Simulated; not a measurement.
## Single-point calculation, with input and output: Cs₃F₂ (charge +1)

System: Cs₃F₂, charge +1, multiplicity 3.
Method: UKS PBE0-D4/def2-TZVP.

The geometry comes from this level: PBE-D4/def2-TZVP.

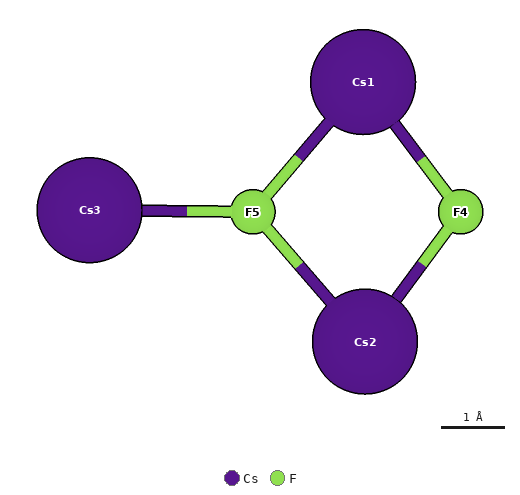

Figure 1. The structure (ball-and-stick view, seen at a tilt; atoms are numbered from 1 in the order of the input). Sticks mark near contacts.

Input
```yaml
crystal:
  periodic: [false, false, false]
  atoms:
    - {symbol: Cs, position_ang: [-0.810112, -2.098504, -0.394641]}
    - {symbol: Cs, position_ang: [-1.049960, 2.033707, 0.145418]}
    - {symbol: Cs, position_ang: [3.487593, 0.120789, 0.468466]}
    - {symbol: F, position_ang: [-2.484724, -0.098266, -0.306902]}
    - {symbol: F, position_ang: [0.857203, 0.042274, 0.087659]}
basis:
  gaussian: {orbitals: def2-TZVP}
total_charge: 1
magnetization: {spin_polarized: true, initial_magnetization: 2}
hamiltonian: {xc: pbe0, dispersion: d4}
scf: {omitted_lower_state_checks: [starts]}
output: {orbitals: {seedname: orbitals}}
```

Run as:
```bash
dft run in.yaml --threads 4 --pin off --events-out ev --progress --plain --max-ram 3916MiB
```

What the program printed
```
Functional definition: PBE0
  name "PBE0"
  cite "Adamo & Barone, J. Chem. Phys. 110, 6158 (1999) doi:10.1063/1.478522"
  cite "Perdew, Burke & Ernzerhof, Phys. Rev. Lett. 77, 3865 (1996) doi:10.1103/PhysRevLett.77.3865"
  parent pbe
  parameter a = 0.25
  parameter kappa = 0.804
  parameter beta = 0.06672455060314922
  exchange = (1 - a)*pbe_x(kappa = kappa, mu = beta*pi^2/3) + a*exact_x
  correlation = pbe_c(beta = beta)
these checks for a lower state are left out or cut short: starts
1266 factors; their error is unknown
mean field evaluation 1: about -7031.5911 eV, gradient 9.5e1 eV
mean field evaluation 2: about -6127.8467 eV, gradient 2.3e2 eV
mean field evaluation 4: about -7063.0043 eV, gradient 3.7e1 eV
mean field evaluation 8: about -7064.0072 eV, gradient 4.0e1 eV
mean field evaluation 16: about -7071.6205 eV, gradient 1.1e0 eV
mean field evaluation 32: about -7071.7576 eV, gradient 1.1e-2 eV
mean field -7071.75772123 eV, -259.8823028455 hartree, gradient 2.2e-6 eV, S^2 2.006079; 0 other end points of the search recorded, 0 dependent functions left out
reference -7071.75777404 eV, -259.8823047863 hartree; 23, 21 occupied and 126, 128 virtual orbitals, 1266 factors
Total energy: -7071.83106827 eV, -259.8849982996 hartree
Checks for a lower state left out: starts
```

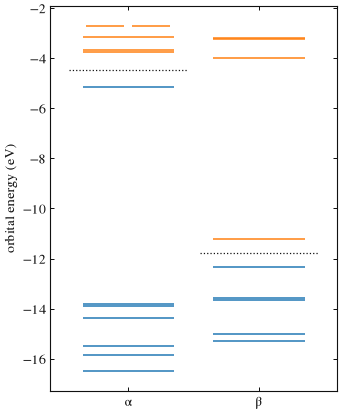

Figure 2. Orbital energies near the frontier for α and β spins; the dotted line parts filled from empty levels, and levels within 0.02 eV of each other stand side by side. α: highest filled −5.16 eV, lowest empty −3.75 eV, 1.41 eV apart; β: highest filled −12.34 eV, lowest empty −11.23 eV, 1.11 eV apart.

Key numbers

- outcome: converged
- total energy: −7071.8311 eV
- mean-field energy: −7071.7578 eV
- dispersion energy: −0.0733 eV
- ⟨S²⟩: 2.006
- SCF solution under orbital rotations: stable
- HOMO (either spin): −5.16 eV
- LUMO (either spin): −11.23 eV
- hardware: 4 threads of Arm Neoverse V1, 23 GiB of memory available, shared host
- wall time: 19 s (CPU time 73 s)
- peak memory: 0.7 GiB
